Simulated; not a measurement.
## C13H28MoO3: single-point calculation

System: C13H28MoO3 (Mo(CH)(OtBu)3).
Method: RKS PBE0-D4/def2-TZVP.

The geometry comes from this level: PBE-D4/def2-SVP.

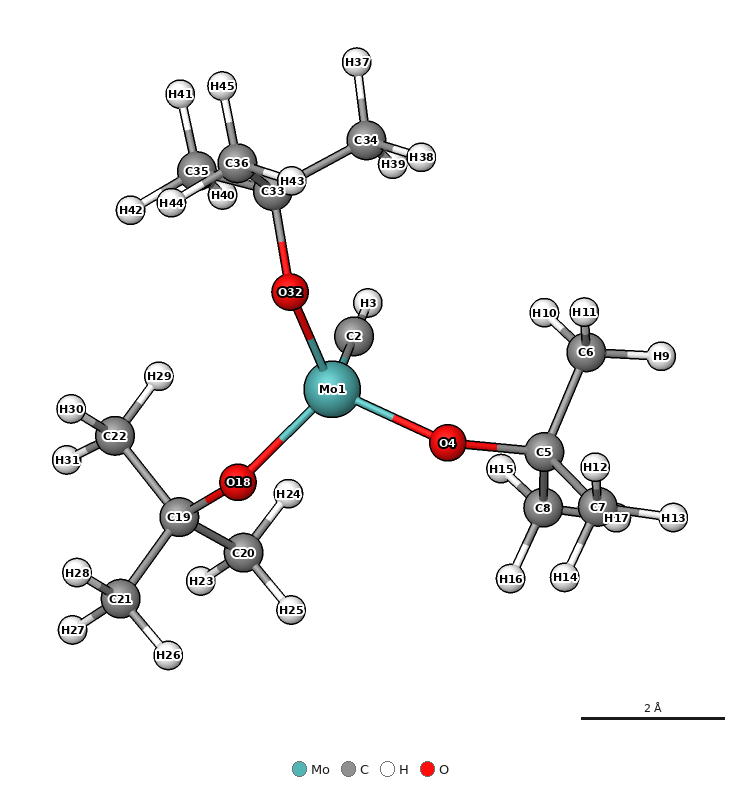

**Figure 1.** The input geometry (ball-and-stick view, seen at a tilt; atoms are numbered from 1 in the order of the input). Sticks mark near contacts. Bond lengths as drawn: C–C 1.53 Å, C–H 1.10 to 1.11 Å, C–Mo 1.75 Å, C–O 1.44 Å and Mo–O 1.88 Å.

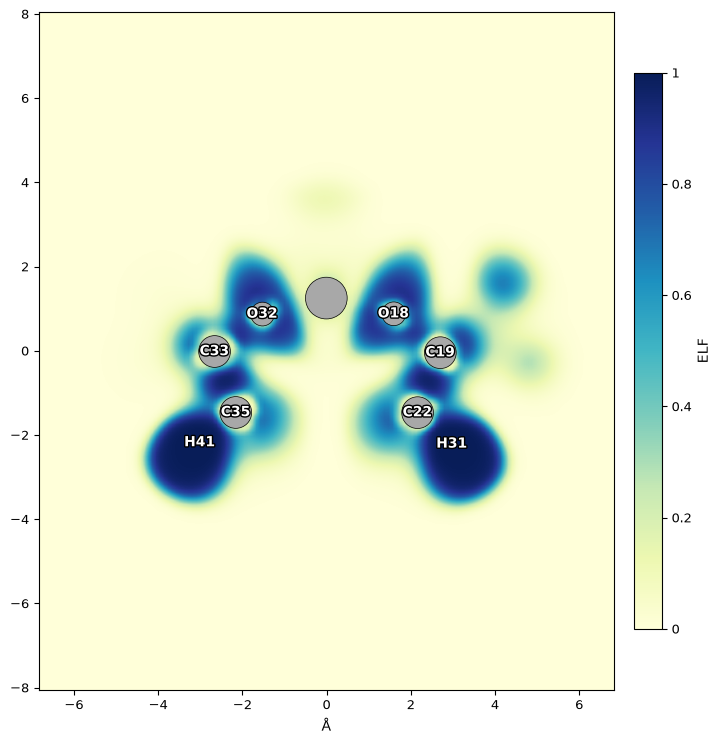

**Figure 2.** Electron localisation function on the plane of atoms C33, C35 and H41. Grey discs, where drawn, cover atomic cores. The section cuts through O, C and H sites.

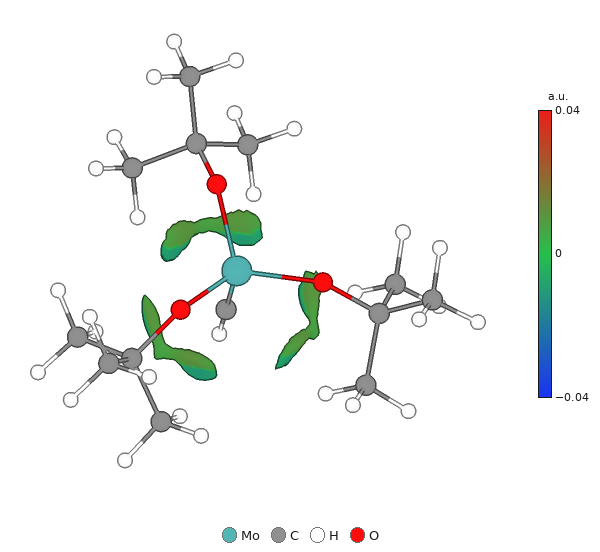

**Figure 3.** Non-covalent interaction (NCI) plot: the surface where the reduced density gradient is 0.5, for densities under 0.05 a.u., coloured by sign(λ₂)ρ; seen at a tilt.

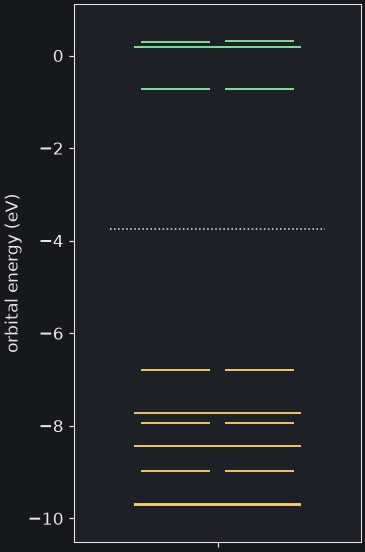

**Figure 4.** Orbital energies near the frontier; the dotted line parts filled from empty levels, and levels within 0.02 eV of each other stand side by side. Highest filled −6.79 eV, lowest empty −0.72 eV, 6.07 eV apart.

These pictures come from the run below.

## Input file
```yaml
crystal:
  periodic: [false, false, false]
  atoms:
    - {symbol: Mo, position_ang: [0.026620, 0.019037, -0.291963]}
    - {symbol: C, position_ang: [-0.070547, -0.003771, 1.451367]}
    - {symbol: H, position_ang: [-0.132229, -0.018068, 2.552815]}
    - {symbol: O, position_ang: [1.606511, 0.940485, -0.737853]}
    - {symbol: C, position_ang: [2.693824, 1.607210, -0.060186]}
    - {symbol: C, position_ang: [3.408475, 0.594124, 0.842179]}
    - {symbol: C, position_ang: [3.623851, 2.113702, -1.170688]}
    - {symbol: C, position_ang: [2.122119, 2.771071, 0.758554]}
    - {symbol: H, position_ang: [4.268355, 1.062470, 1.362940]}
    - {symbol: H, position_ang: [2.704348, 0.201655, 1.603272]}
    - {symbol: H, position_ang: [3.784552, -0.258635, 0.241528]}
    - {symbol: H, position_ang: [3.993184, 1.264964, -1.779848]}
    - {symbol: H, position_ang: [4.497268, 2.646409, -0.742754]}
    - {symbol: H, position_ang: [3.080517, 2.809679, -1.840200]}
    - {symbol: H, position_ang: [1.410985, 2.386705, 1.517431]}
    - {symbol: H, position_ang: [1.580165, 3.477215, 0.097416]}
    - {symbol: H, position_ang: [2.929096, 3.326737, 1.278237]}
    - {symbol: O, position_ang: [-1.510877, 0.911218, -0.910953]}
    - {symbol: C, position_ang: [-2.710676, 1.500842, -0.364823]}
    - {symbol: C, position_ang: [-2.319375, 2.605377, 0.623730]}
    - {symbol: C, position_ang: [-3.471442, 2.077143, -1.566494]}
    - {symbol: C, position_ang: [-3.522136, 0.398926, 0.328478]}
    - {symbol: H, position_ang: [-3.219646, 3.091740, 1.051271]}
    - {symbol: H, position_ang: [-1.719921, 2.178561, 1.452848]}
    - {symbol: H, position_ang: [-1.710088, 3.379997, 0.115482]}
    - {symbol: H, position_ang: [-2.854832, 2.840442, -2.081517]}
    - {symbol: H, position_ang: [-4.420718, 2.550632, -1.243424]}
    - {symbol: H, position_ang: [-3.707655, 1.274806, -2.293381]}
    - {symbol: H, position_ang: [-2.936481, -0.035382, 1.163881]}
    - {symbol: H, position_ang: [-3.761340, -0.411730, -0.389280]}
    - {symbol: H, position_ang: [-4.473504, 0.799231, 0.734211]}
    - {symbol: O, position_ang: [0.073035, -1.776790, -0.854700]}
    - {symbol: C, position_ang: [0.060148, -3.092290, -0.258443]}
    - {symbol: C, position_ang: [1.292359, -3.234989, 0.643282]}
    - {symbol: C, position_ang: [-1.235566, -3.258404, 0.544601]}
    - {symbol: C, position_ang: [0.114595, -4.078251, -1.432787]}
    - {symbol: H, position_ang: [1.335469, -4.243737, 1.101919]}
    - {symbol: H, position_ang: [2.219682, -3.076981, 0.056418]}
    - {symbol: H, position_ang: [1.258387, -2.478876, 1.453355]}
    - {symbol: H, position_ang: [-1.278354, -2.503534, 1.355313]}
    - {symbol: H, position_ang: [-1.295749, -4.268681, 0.997873]}
    - {symbol: H, position_ang: [-2.117359, -3.115662, -0.112228]}
    - {symbol: H, position_ang: [1.034372, -3.916128, -2.028977]}
    - {symbol: H, position_ang: [-0.759447, -3.932456, -2.098074]}
    - {symbol: H, position_ang: [0.110077, -5.126030, -1.069861]}
basis:
  gaussian: {orbitals: def2-TZVP, fitting: {mean_field: def2-universal-jkfit}, initial_orbitals: start.molden}
hamiltonian: {xc: pbe0, dispersion: d4}
scf: {omitted_lower_state_checks: [starts]}
output: {orbitals: {seedname: orbitals}}
```

Launched with:
```bash
dft run in.yaml --threads 2 --pin off --events-out ev --progress --plain --max-ram 32768MiB --backend cuda --devices 0, --max-vram 18GiB
```

## Log
```
Functional definition: PBE0
  name "PBE0"
  cite "Adamo & Barone, J. Chem. Phys. 110, 6158 (1999) doi:10.1063/1.478522"
  cite "Perdew, Burke & Ernzerhof, Phys. Rev. Lett. 77, 3865 (1996) doi:10.1103/PhysRevLett.77.3865"
  parent pbe
  parameter a = 0.25
  parameter kappa = 0.804
  parameter beta = 0.06672455060314922
  exchange = (1 - a)*pbe_x(kappa = kappa, mu = beta*pi^2/3) + a*exact_x
  correlation = pbe_c(beta = beta)
these checks for a lower state are left out or cut short: starts
1965 factors; integrals over basis functions are off by at most 1.2e0 eV
mean field evaluation 1: about -21911.8489 eV, gradient 2.3e2 eV
mean field evaluation 2: about -21921.4834 eV, gradient 8.8e0 eV
mean field evaluation 4: about -21921.6645 eV, gradient 2.6e-1 eV
mean field evaluation 8: about -21921.6649 eV, gradient 1.4e-5 eV
mean field -21921.66490540 eV, -805.6063262354 hartree, gradient 1.4e-5 eV, S^2 0.000000; 0 other end points of the search recorded, 0 dependent functions left out
reference -21921.66497306 eV, -805.6063287217 hartree; 72, 72 occupied and 632, 632 virtual orbitals, 1965 factors
Total energy: -21922.91746093 eV, -805.6523568020 hartree
Checks for a lower state left out: starts
```

## Key numbers

| quantity | value |
| --- | --- |
| outcome | converged |
| total energy | −21922.9175 eV |
| mean-field energy | −21921.6650 eV |
| dispersion energy | −1.2525 eV |
| SCF solution under orbital rotations | stable |
| HOMO | −6.79 eV |
| LUMO | −0.72 eV |
| hardware | 2 CPU threads and a GPU, shared host |
| wall time | 16 s (CPU time 10 s) |
| peak memory | 1 GiB |

Hardware used: one NVIDIA H100 GPU, with 2 threads of AMD EPYC 7R13. The machine and GPU were shared with other jobs. The program was a development build.
